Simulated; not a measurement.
## GaN (F-43m): energy less the reference against strain, fitted and tested on a withheld row

System: GaN (F-43m), 1 N and 1 Ga in the cell. From the study “GaN (F-43m) under uniaxial strain along [110]”.

Method: DFT LDA, scalar-relativistic, plane waves, PAW; PAW set soft_1. Settings shared by all rows: cutoff 420 eV. The PAW files were made for PBE; the program adapts parts of them to the functional of the run, but their partial waves stay those of PBE, an approximation that was not tested in this session. Only the zone centre was solved, so an instability at another wavevector cannot show here.

Stress is positive in compression; energies are extrapolated to zero smearing, and E0 is that at rest; the edges not held and the atoms are relaxed in each cell.

Computed values, one withheld:

```tsv
strain (%)	energy less the reference (meV/atom)
-4	17.57
-3	9.73
-2	4.26
-1	1.06
0	0.00
1	1.02
2	3.96
3	?
4	15.22
```

Choose a law, fit it, and give the withheld energy less the reference (strain = 3 %).

**Law.** Counted from rest, the energy starts with the square of the strain, and a cubic term holds the first anharmonic part. In symbols, E = c2 x² + c3 x³, x in %, with energy less the reference in meV/atom.

**Fit.** Least squares on 7 rows gives c2 = 1.025 and c3 = -0.018392.

```tsv
strain (%)	computed	fit	computed − fit
-4	17.57	17.577	-0.007
-3	9.73	9.722	0.008
-2	4.26	4.247	0.013
-1	1.06	1.043	0.017
1	1.02	1.007	0.013
2	3.96	3.953	0.007
4	15.22	15.223	-0.003
```

The cubic term is negative, so stretching costs less than compression of the same size.

**Prediction.** At strain = 3 % the law predicts 8.728 meV/atom. The computed value is 8.73 meV/atom, within one unit of its last digit of the prediction. The row lies between fitted rows, so this is an interpolation. The miss is of the size of the rounding of the printed values.

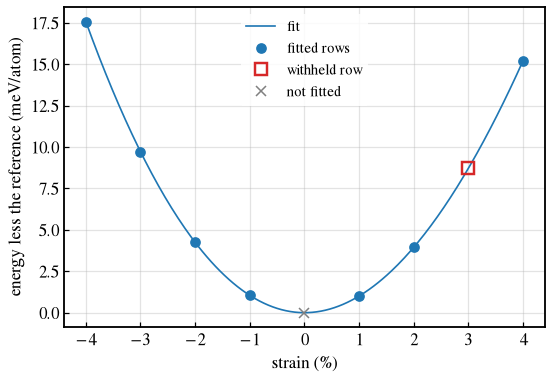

The rows, the fitted law and the withheld row.

Wall times in the study that this comes from, which may hold more runs than are used here (LDA, GaN, 2 atoms, cutoff 420 eV), all on 4 threads of Arm Neoverse V1, shared host:

| run | k-mesh | runs | wall time |
| --- | --- | --- | --- |
| cell relaxation | 10×10×10 | 1 | 4.2 s |
| cell relaxation | 12×12×12 | 9 | 1.7 to 21 s each |
| DFPT phonons | 12×12×12 | 9 | 17 to 22 s each |

[Logs are printed without paths, hosts, clocks, repeated set-up lines and the standing remarks that a program may print on its own settings, such as how far it seeks lower states.]

[Hosts, paths, dates, database ids (printed as entryN), source tags and the programs' standing remarks are cut or masked in the printed files.]
